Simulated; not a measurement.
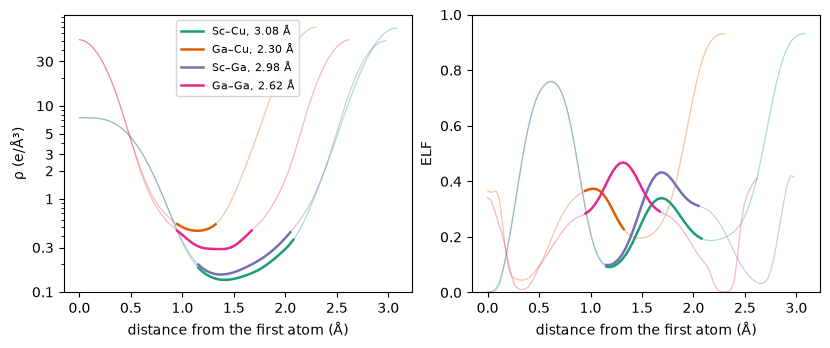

Figure. ScGa$_{3}$Cu. Valence charge density (pseudo) and electron localisation function along straight lines between neighbouring atoms. Thin, pale parts lie inside the atomic spheres.

Space group I4mm; computed without spin polarisation.

Theory: DFT PBE, scalar-relativistic, plane waves, PAW.

The density is the valence pseudo-density of a PAW calculation; it isn't the true density close to the nuclei.

> What can be read from the curves?

Sc–Cu (3.08 Å): ρ at the midpoint is about 0.14 e/Å³; the ELF is about 0.30 at the midpoint: no localised pair shows between them.
Ga–Cu (2.30 Å): ρ is about 0.45 e/Å³ halfway; the ELF is about 0.35 at the midpoint.
Sc–Ga (2.98 Å): ρ is about 0.16 e/Å³ halfway; the ELF is about 0.30 at the midpoint.
Ga–Ga (2.62 Å): the density is about 0.29 e/Å³ at the midpoint; the ELF is about 0.45 at the midpoint.

Timing: the PBE single point behind this (25 atoms in its input) needed 30 s of wall time on 8 threads of Arm Neoverse V2, with a peak memory of 3.8 GiB. The host was shared, and the program was a development build.
